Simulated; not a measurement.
# MnAl2O4 (Fd-3m), small polaron or free electron, part 2 of 2

Aim: find out whether an added electron stays on one Mn atom in MnAl2O4 (Fd-3m) by distorting the lattice there, how its energy compares with the band edge, and how the answer depends on the level of theory. The model is a cell of 56 host atoms.

Plane-wave PAW DFT, PBEsol+U; relaxation of all atoms of a supercell at fixed charge in a uniform background; PAW set soft_1.

So far: Starting point; Relaxation with the electron, PBEsol+U (5 eV).

### 2. Relaxation with the electron, PBEsol+U (5 eV) (continued)

Relaxation path:

```tsv
step	energy less that of the first step (eV)	largest force component (eV/Å)
1	0.0000	1.8421
2	-0.6450	0.8691
3	-0.8675	0.0204
4	-0.8675	0.0205
5	-0.8483	0.1681
6	-0.8675	0.0205
```

Relaxation step 5 was tried and not accepted.

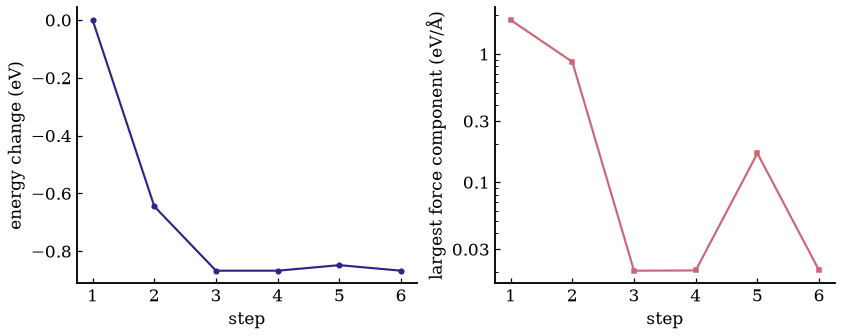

Energy and largest force along the relaxation.

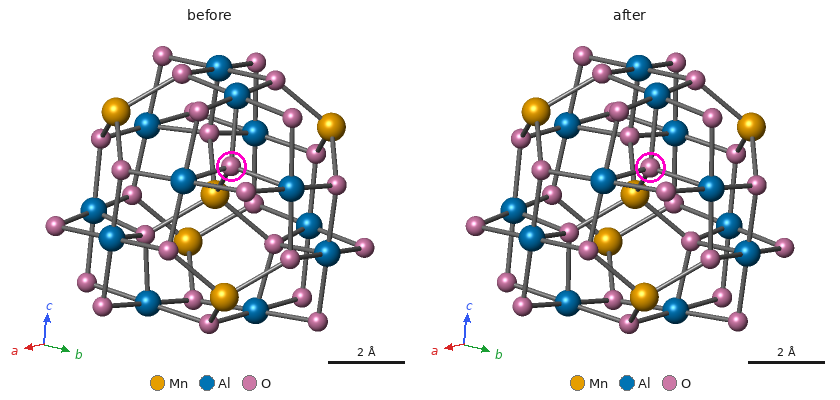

Before and after: the atoms that start within 5 Å of the centre. O27, which moves most, is ringed if it is among them.

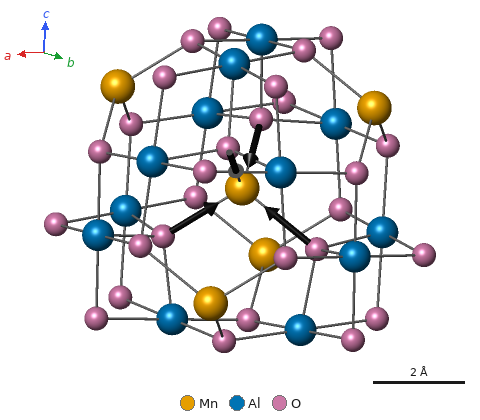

Displacements in the relaxation from the typed sites near the centre, exaggerated, the mean shift taken out; the longest in the cell stands for 0.12 Å.

The atoms that moved most (Å, from the sites as typed, ahead of the random displacement, the mean shift of all atoms taken out):

```tsv
atom	dx	dy	dz	length
O27	-0.067	-0.067	-0.067	0.116
O35	-0.067	0.067	0.067	0.116
O39	0.066	0.067	-0.067	0.116
O47	0.067	-0.067	0.066	0.115
```

The moves above count from the input, in which the atoms at the trial site were already displaced.

The atoms nearest to the centre after the run:

```tsv
atom	distance (Å)
Mn3	0.004
O47	2.014
O27	2.018
O35	2.019
O39	2.021
Al15	3.404
Al20	3.405
Al9	3.406
Al24	3.406
Al23	3.408
Al21	3.410
Al13	3.410
Al17	3.411
Al11	3.412
Al12	3.412
Al16	3.412
```

The sizes of all changes add to about 0.3 μB, shared by more than 30 atoms in effect: the carrier has spread out.

### 3. The states that it is compared with

Its energy has a meaning only beside the cell without the carrier and the carrier left in the undistorted cell, under the same functional.

Times on 4 threads of Intel Xeon 6975P-C (Granite Rapids), shared host:

```tsv
charge	start	kind	largest change of a moment (μB)	time
0	ideal sites	relaxation	-	9.5 s
−1	ideal sites	single point	0.01	7.6 s
```

### 4. States in the gap, PBEsol+U (5 eV)

A single point on the relaxed atoms asks for the levels and how far each is spread.

qm1_M-1_trap.U5/input.yaml reads:

```yaml
crystal:
  lattice:
    - [8.2222677, 0.0, 0.0]
    - [0.0, 8.2222677, 0.0]
    - [0.0, 0.0, 8.2222677]
  atoms:
    - { symbol: Mn, position: [0.250191, 0.249552, 0.250439], spin: 5.0 }
    - { symbol: Mn, position: [0.250122, 0.749522, 0.750396], spin: 5.0 }
    - { symbol: Mn, position: [0.750118, 0.249632, 0.750305], spin: 4.0 }
    - { symbol: Mn, position: [0.750167, 0.749578, 0.250276], spin: 5.0 }
    - { symbol: Mn, position: [0.00024, -0.000477, 0.000384], spin: -5.0 }
    - { symbol: Mn, position: [0.000228, 0.499586, 0.500383], spin: -5.0 }
    - { symbol: Mn, position: [0.50024, -0.000486, 0.500386], spin: -5.0 }
    - { symbol: Mn, position: [0.500293, 0.499466, 0.000467], spin: -5.0 }
    - { symbol: Al, position: [0.375171, 0.374609, 0.625334] }
    - { symbol: Al, position: [0.37519, 0.874493, 0.125377] }
    - { symbol: Al, position: [0.875273, 0.374483, 0.125458] }
    - { symbol: Al, position: [0.875233, 0.874489, 0.625383] }
    - { symbol: Al, position: [0.125247, 0.374546, 0.875394] }
    - { symbol: Al, position: [0.125276, 0.874504, 0.375397] }
    - { symbol: Al, position: [0.625286, 0.374561, 0.375414] }
    - { symbol: Al, position: [0.625182, 0.874595, 0.875395] }
    - { symbol: Al, position: [0.125205, 0.124535, 0.625381] }
    - { symbol: Al, position: [0.125178, 0.624548, 0.125385] }
    - { symbol: Al, position: [0.625169, 0.124557, 0.125422] }
    - { symbol: Al, position: [0.625185, 0.62464, 0.625403] }
    - { symbol: Al, position: [0.375158, 0.124534, 0.875358] }
    - { symbol: Al, position: [0.37523, 0.624472, 0.375352] }
    - { symbol: Al, position: [0.875215, 0.124444, 0.375418] }
    - { symbol: Al, position: [0.875146, 0.624498, 0.87541] }
    - { symbol: O, position: [0.391908, 0.391294, 0.392063] }
    - { symbol: O, position: [0.391891, 0.891209, 0.892056] }
    - { symbol: O, position: [0.891893, 0.39117, 0.892066] }
    - { symbol: O, position: [0.891905, 0.89112, 0.392078] }
    - { symbol: O, position: [0.141916, 0.357819, 0.642082] }
    - { symbol: O, position: [0.141922, 0.857758, 0.142107] }
    - { symbol: O, position: [0.641906, 0.357736, 0.142121] }
    - { symbol: O, position: [0.641951, 0.857852, 0.642151] }
    - { symbol: O, position: [0.391807, 0.107814, 0.108689] }
    - { symbol: O, position: [0.391929, 0.60788, 0.608691] }
    - { symbol: O, position: [0.891889, 0.107855, 0.608636] }
    - { symbol: O, position: [0.891863, 0.607763, 0.108679] }
    - { symbol: O, position: [0.10853, 0.107782, 0.392101] }
    - { symbol: O, position: [0.10847, 0.607813, 0.892088] }
    - { symbol: O, position: [0.608403, 0.107851, 0.892026] }
    - { symbol: O, position: [0.608625, 0.607862, 0.392126] }
    - { symbol: O, position: [0.358506, 0.357834, 0.858607] }
    - { symbol: O, position: [0.358517, 0.857779, 0.358712] }
    - { symbol: O, position: [0.858603, 0.357806, 0.358657] }
    - { symbol: O, position: [0.858446, 0.857793, 0.858727] }
    - { symbol: O, position: [0.108562, 0.391259, 0.108663] }
    - { symbol: O, position: [0.108472, 0.89121, 0.608707] }
    - { symbol: O, position: [0.608461, 0.391269, 0.608619] }
    - { symbol: O, position: [0.608435, 0.891287, 0.108649] }
    - { symbol: O, position: [0.141921, 0.141208, 0.858629] }
    - { symbol: O, position: [0.141965, 0.641217, 0.358662] }
    - { symbol: O, position: [0.641911, 0.141231, 0.358671] }
    - { symbol: O, position: [0.641869, 0.641248, 0.858642] }
    - { symbol: O, position: [0.35847, 0.141223, 0.642033] }
    - { symbol: O, position: [0.358555, 0.641252, 0.142091] }
    - { symbol: O, position: [0.858531, 0.141178, 0.142109] }
    - { symbol: O, position: [0.858477, 0.641225, 0.642132] }
  host:
    repeats: [1, 1, 1]
    atoms:
      - { symbol: Mn, position: [0.25, 0.25, 0.25], spin: 5.0 }
      - { symbol: Mn, position: [0.25, 0.75, 0.75], spin: 5.0 }
      # ... 54 more atoms of the perfect host
total_charge: -1
basis:
  ecutwfc: 420
  xc_grid: 2
hamiltonian:
  xc: pbesol
  hubbard:
    sites: [{ species: Mn, l: d, u_eff: 5.0 }]
    projectors: ortho-atomic
  pseudopotentials: { kind: paw, paw: { folder: soft_1 }, xc_functional: pbe }
kpoints:
  mp_grid: { grid: [1, 1, 1] }
magnetization:
  spin_polarized: true
  initial_magnetization: -1
  spin_locking: { lock_magnetization: hard }
scf:
  occupations: { method: fixed }
  max_iter: 60
output:
  forces: true
  charged_corrections:
    epsilon: 3.54
    static_epsilon: 9.08
    defect_position: [0.75, 0.25, 0.75]
  eigenvalues: true
  eigenstates: { localisation: true }
  populations: true
  efg: {}
  write_density: true
  write_potential: true
  volumetric_format: npy
checkpoint:
  read: "../qm1_M-1_trap.U5relax.run"
  write: "../qm1_M-1_trap.U5.run"
  compress: false
  write_wavefunctions: true
  write_every: 100000
```

Launch:

```console
> dft run input.yaml --threads 4 --pin off --max-ram 9420MiB --backend cpu --events-out ev --progress --plain --runs-dir out
```

Numbers of over 12 decimals in the logs are rounded to 6 here.

The log of the run:

```text
[...]
Crystal: 56 atoms, lattice volume = 555.872 Å³
Basis set: ecut = 420 eV, 10827 PW (Γ), exchange–correlation on 120×120×120 points (8 copies of the dense FFT grid, shifted against one another)
Bands: 237, of which v1, the nominal top of the filled ones, is band 181 counted from 1 (180 counted from 0)
Symmetry: 1 space group operations
[...]
k-points: 1
[...]
Starting moments: Σ|m| = 39 μB on 8 of 56 sites; this step starts from the density that it was given
[...]
SCF iter   3: F=-57334.087038 eV  HF=-57334.087038 eV  |F-HF|=1.07e-8  |Δ(HF+E_count)|=   5.39e-7  Δρ=1.01e-6 (↑1.01e-6 ↓7.78e-7)  dr2=2.02e-8  dr2_m=2.04e-9  M=-1.000 μB ∫|m|=39.948 μB  ethr=2.77e-11  ⟨swp⟩=7.0  Hψ=2984  notcnv=0
SCF 1 converged in 3 iterations: F = -57334.087038 eV  dr2 = 2.02e-8
[...]
SCF converged after 3 iterations
Magnetization: -1.0000 μB (180.0000 up, 181.0000 down)
Absolute magnetization: 39.9603 μB (∫|ρ↑−ρ↓|, with the PAW one-centre terms)
[...]
Per-site moments (μB) at R_I (Å): [(4.010314, 0.832394), (4.009999, 0.832284), (4.009819, 0.832192), [... 53 left out ...]
Free energy (F): -57334.087038 eV
[...]
Internal energy: -57334.087038 eV  (E = F + TS)
E sigma→0 (E₀):  -57334.087038 eV
Fermi energy:    11.714996 (↑ 8.303154, ↓ 11.714996) eV
[...]
--- Forces (eV/Å), atoms counted from 1 ---
  atom   1  Mn     0.00038130    -0.00156299    -0.00142471
  atom   2  Mn     0.00558172    -0.00082125     0.00055430
[...]
atom  27  O  V_zz =    -0.934740   η = 0.0040   by run symmetry: allowed
[...]
atom  35  O  V_zz =    -0.934344   η = 0.0047   by run symmetry: allowed
[...]
atom  39  O  V_zz =    -0.936376   η = 0.0029   by run symmetry: allowed
[...]
atom  47  O  V_zz =    -0.940263   η = 0.0092   by run symmetry: allowed
[...]
--- Charged-cell corrections in eV (Makov–Payne, q = -1.000 e, ε = 3.540 of the electrons, 9.080 with the ions) ---
[...]
E_corr1          = +0.701830  (monopole, q²α_M/2εL)
  F Makov-Payne    = n/a  (the rows are of the electrons' constant alone; dft place-levels tells what screens the charge)
[...]
--- Band table (eV) ---
[...]
Occupation matrices written to <dir>
--- Löwdin populations: 56 sites ---
  site symbol       q [e]    m [muB]
     0     Mn     13.6434     4.6906
     1     Mn     13.6434     4.6906
     2     Mn     13.6434     4.6907
[...]
8     Al      1.8591    -0.0158
[...]
14     Al      1.8591    -0.0159
[...]
19     Al      1.8590    -0.0158
[...]
22     Al      1.8591    -0.0158
    23     Al      1.8592    -0.0158
[...]
26      O      6.8564     0.0318
  [... 7 atoms left out ...]
    34      O      6.8564     0.0317
  [... 3 atoms left out ...]
    38      O      6.8564     0.0317
  [... 7 atoms left out ...]
    46      O      6.8564     0.0318
  [... 9 atoms left out ...]
  spilling = 0.007261 (of n_electrons = 361.000000)
```

It took 7.4 s on 4 threads of Intel Xeon 6975P-C (Granite Rapids), shared host; peak memory 1.1 GiB; 26 s of CPU time.

Reading the cycles: dr2 is the Hartree energy of the density residual (eV), the measure of convergence; HF is the Harris–Foulkes estimate of the energy, which meets the free energy F at convergence.

States next to the filling edge at the first k-point, on the run's own zero (eigenstates.tsv). The participation number counts the atoms that a state is spread over, of 56; bands count from 0.

```tsv
spin	band	energy (eV)	occupation	participation	largest share on	share
down	175	7.971	1.00	15.0	Mn7	0.12
down	176	7.972	1.00	13.0	Mn7	0.17
down	177	8.306	1.00	18.3	Mn7	0.08
down	178	8.306	1.00	18.2	Mn7	0.08
down	179	8.306	1.00	17.2	Mn7	0.08
down	180	11.715	1.00	51.6	Mn5	0.03
down	181	13.789	0.00	13.9	Mn4	0.12
down	182	13.789	0.00	14.4	Mn1	0.12
down	183	13.789	0.00	13.8	Mn1	0.12
down	184	14.123	0.00	10.1	Mn1	0.15
down	185	14.124	0.00	10.1	Mn1	0.15
up	174	7.966	1.00	15.1	Mn2	0.13
up	175	7.967	1.00	14.1	Mn2	0.16
up	176	7.967	1.00	13.0	Mn3	0.14
up	177	8.303	1.00	16.6	O33	0.08
up	178	8.303	1.00	17.7	Mn3	0.08
up	179	8.303	1.00	17.9	Mn1	0.08
up	180	11.801	0.00	51.6	Mn1	0.03
up	181	13.865	0.00	13.5	Mn8	0.12
up	182	13.865	0.00	14.2	Mn8	0.12
up	183	13.865	0.00	13.6	Mn6	0.12
up	184	14.200	0.00	9.8	Mn6	0.16
```

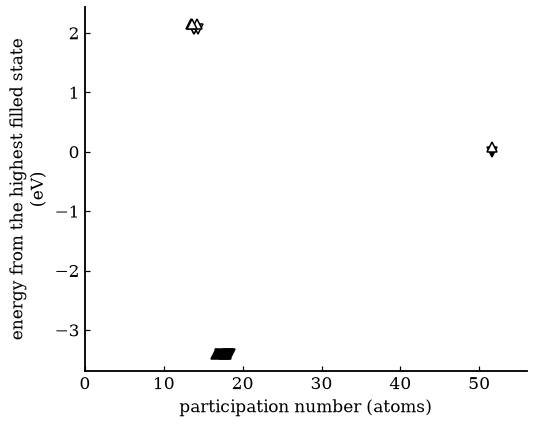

States next to the filling edge at the first k-point: energy against spread. Filled marks are occupied, open marks empty; triangles up and down are the spins.

Under PBEsol+U (5 eV) at the zone centre alone, the highest filled state is spin down, spread over 52 of 56 atoms, and the lowest empty one, 0.09 eV above it, is spin up, spread over 52 of 56 atoms.

Valence electrons by atom (Löwdin), nearest atoms first, with the excess over far atoms of the same element, which can also hold differences between inequivalent host sites (the log counts sites from 0):

```tsv
atom	distance from the centre (Å)	electrons	excess
Mn3	0.00	13.643	-0.010
O47	2.01	6.856	0.000
O27	2.02	6.856	0.000
O35	2.02	6.856	0.000
O39	2.02	6.856	0.000
Al15	3.40	1.859	0.000
Al20	3.40	1.859	0.000
Al9	3.41	1.859	0.000
```

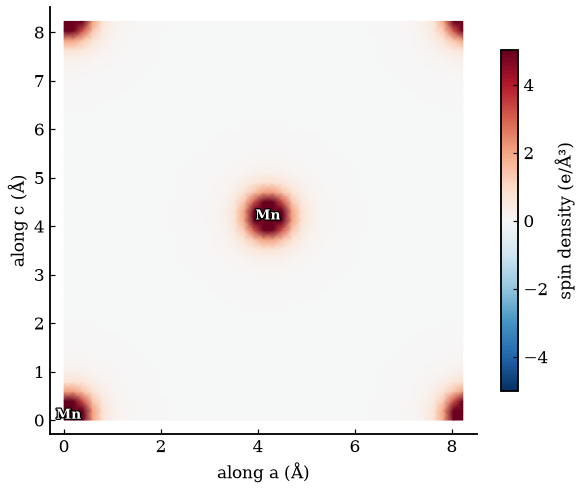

Spin density in the ac plane at fractional y = 0.250, through the centre, with atoms of Mn within 0.45 Å of it.

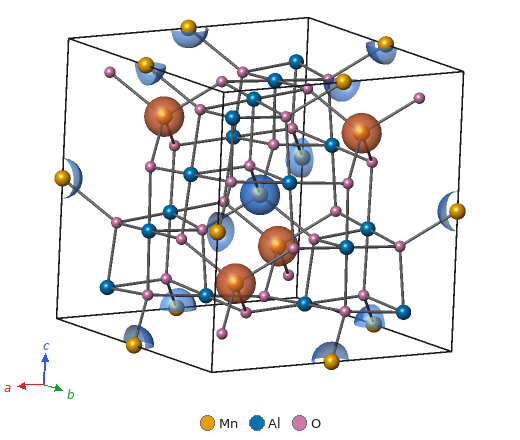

Surfaces of spin density = ±1.4 e/Å³, which hold about 50 % of the integral of its size. The two colours are the two signs.

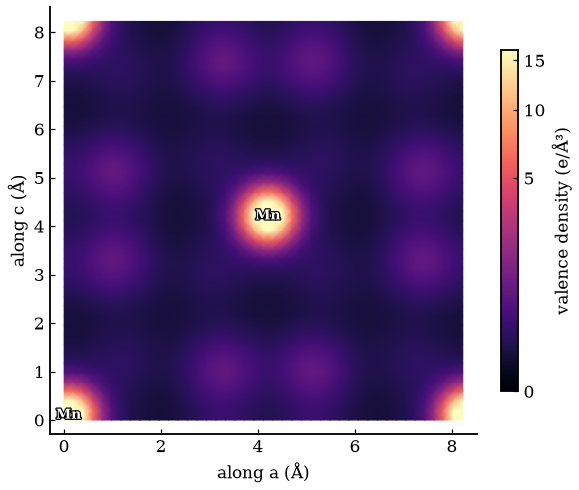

Valence density in the ac plane at fractional y = 0.250, through the centre, with atoms of Mn within 0.45 Å of it. It is the smooth field of the valence electrons, not physical close to the nuclei. The colour scale is stretched toward low values.

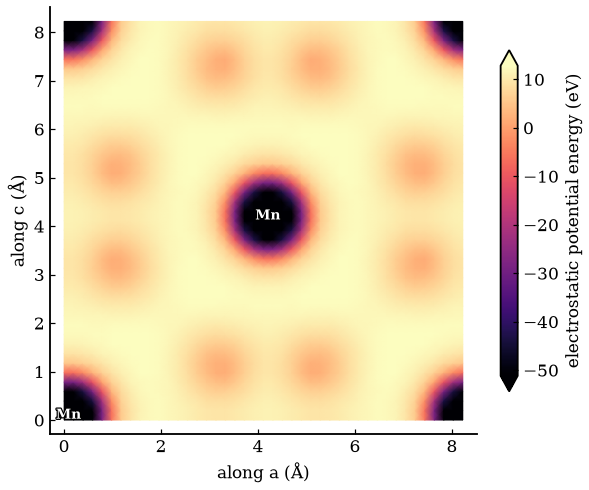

Electrostatic potential energy in the ac plane at fractional y = 0.250, through the centre, with atoms of Mn within 0.45 Å of it. With pseudopotentials it is smooth inside the atoms' cores, unlike the true potential.

Uncorrected and at zero smearing, the relaxed cell and the carrier in the undistorted cell agree within 0.02 eV.

No level is given here: the program refused to align this charged cell with the host.

### 5. Relaxing again with PBEsol+U (4 eV)

U goes from 5.0 to 4.0 eV, from the same distorted start, to see how the trapping follows it.

qm1_M-1_trap.U4relax/input.yaml reads:

```yaml
crystal:
  lattice:
    - [8.2222677, 0.0, 0.0]
    - [0.0, 8.2222677, 0.0]
    - [0.0, 0.0, 8.2222677]
  atoms:
    - { symbol: Mn, position: [0.25, 0.25, 0.25], spin: 5.0 }
    - { symbol: Mn, position: [0.25, 0.75, 0.75], spin: 5.0 }
    - { symbol: Mn, position: [0.75, 0.25, 0.75], spin: 4.0 }
[... 9 atom lines left out ...]
    - { symbol: Al, position: [0.125, 0.375, 0.875] }
[... 13 atom lines left out ...]
    - { symbol: O, position: [0.899848, 0.399848, 0.899848] }
[... 7 atom lines left out ...]
    - { symbol: O, position: [0.899848, 0.100152, 0.600152] }
[... 3 atom lines left out ...]
    - { symbol: O, position: [0.600152, 0.100152, 0.899848] }
[... 7 atom lines left out ...]
    - { symbol: O, position: [0.600152, 0.399848, 0.600152] }
[... 8 atom lines left out ...]
    - { symbol: O, position: [0.858544, 0.641456, 0.641456] }
  host:
    repeats: [1, 1, 1]
    atoms:
      - { symbol: Mn, position: [0.25, 0.25, 0.25], spin: 5.0 }
      - { symbol: Mn, position: [0.25, 0.75, 0.75], spin: 5.0 }
      # ... 54 more atoms of the perfect host
total_charge: -1
basis:
  ecutwfc: 420
  xc_grid: 2
hamiltonian:
  xc: pbesol
  hubbard:
    sites: [{ species: Mn, l: d, u_eff: 4.0 }]
    projectors: ortho-atomic
  pseudopotentials: { kind: paw, paw: { folder: soft_1 }, xc_functional: pbe }
kpoints:
  mp_grid: { grid: [1, 1, 1] }
magnetization:
  spin_polarized: true
  initial_magnetization: -1
  spin_locking: { lock_magnetization: hard }
scf:
  occupations: { method: fixed }
  max_iter: 60
output:
  forces: true
  charged_corrections:
    epsilon: 3.54
    static_epsilon: 9.08
    defect_position: [0.75, 0.25, 0.75]
relax:
  f_tol: 0.025
  max_steps: 60
  random_displacement: { amplitude: 0.02, seed: 8886 }
checkpoint:
  write: "../qm1_M-1_trap.U4relax.run"
  compress: false
  write_wavefunctions: true
  write_every: 100000
```

Run time: 17 s. Hardware: 4 threads; peak memory 1.2 GiB.

The relaxation took 4 steps and gained 0.89 eV from the distorted start.

From the single point at the end of this step. The sizes of all changes add to about 0.3 μB, shared by more than 30 atoms in effect: the carrier has spread out.

No level is given here: the program refused to align this charged cell with the host.

### 6. All levels of theory side by side

```tsv
level of theory	atoms	atoms that share the moment	localised	time for the trial state
PBEsol+U (5 eV)	relaxed	more than 30	no	27 s
PBEsol+U (4 eV)	relaxed	more than 30	no	25 s
```

### 7. Results

| Quantity | Value |
| --- | --- |
| carrier localised (PBEsol+U (5 eV)) | no |
| carrier localised (PBEsol+U (4 eV)) | no |

In words: With PBEsol+U (5 eV) the electron did not stay localised from this start: it is shared by more than 30 of the 56 atoms in effect. It spreads at every relaxed level of theory in the table. The host's magnetic order was assumed (antiferromagnetic in the unit cell, high spin) and need not be the ground state. The total moment is locked, so a carrier of the other spin direction was not tried. The point with the carrier in the undistorted cell ran without the search for lower states. One trial site was relaxed, so another site or form can lie lower. What this leaves open: sampling at the zone centre alone can move energies of charged and open-shell states by tenths of an eV or more in cells of this size; the images are only 8.2 Å apart; gap and trapping depend on the U chosen (Mn d 5.0 eV).

[Logs are printed without paths, hosts, clocks, repeated set-up lines and the standing remarks that a program may print on its own settings, such as how far it seeks lower states.]

[Hosts, paths, dates, database ids (printed as entryN), source tags and the programs' standing remarks are cut or masked in the printed files.]

[For some hosts the program warned that the k-mesh of the response run may be too coarse for force constants and the static dielectric constant; such warnings are not shown here.]
